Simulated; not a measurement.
# Counting the atoms in a cell of ZnCu₂SnSe₄

ZnCu₂SnSe₄ (space group I4̄, No. 82), with a = 5.596 Å and c = 11.190 Å. The picture shows the structure after relaxing cell and atoms with LDA.

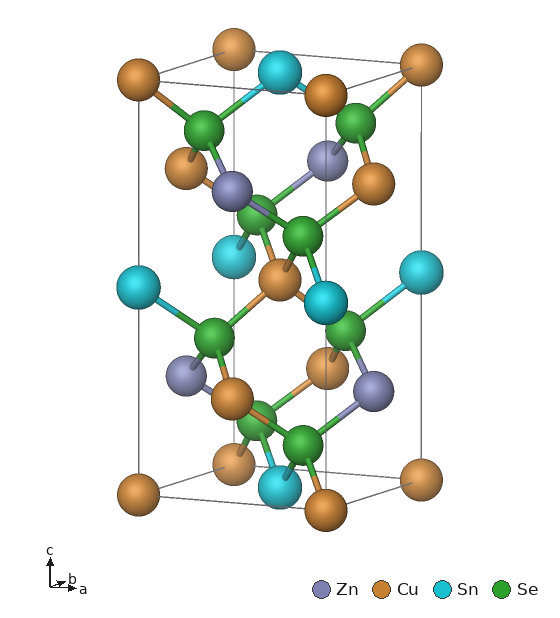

The picture shows more atoms than one cell owns: a corner is shared by eight cells, an edge by four and a face by two. That gives:

| element | place | drawn | share of each | atoms |
| --- | --- | --- | --- | --- |
| Zn | on a face | 4 | 1/2 | 2 |
| Cu | at a corner | 8 | 1/8 | 1 |
| Cu | on a face | 4 | 1/2 | 2 |
| Cu | inside | 1 | 1 | 1 |
| Sn | on an edge | 4 | 1/4 | 1 |
| Sn | on a face | 2 | 1/2 | 1 |
| Se | inside | 8 | 1 | 8 |

So the cell holds 2 Zn, 4 Cu, 2 Sn and 8 Se, which is two formula units of ZnCu₂SnSe₄.

Its volume is 350.44 Å³ and the atoms in it weigh 1254.13 u, so the density is 1254.13 × 1.6605 / 350.44 = 5.94 g/cm³.

Cost of the run (cell relaxation, LDA, ZnCu2SnSe4, 8 atoms, k-mesh 12×12×12, cutoff 420 eV): 15 s of wall time on 1 × NVIDIA GB200 (shared by up to 2 runs) with 16 threads of Arm Neoverse V2, shared host.
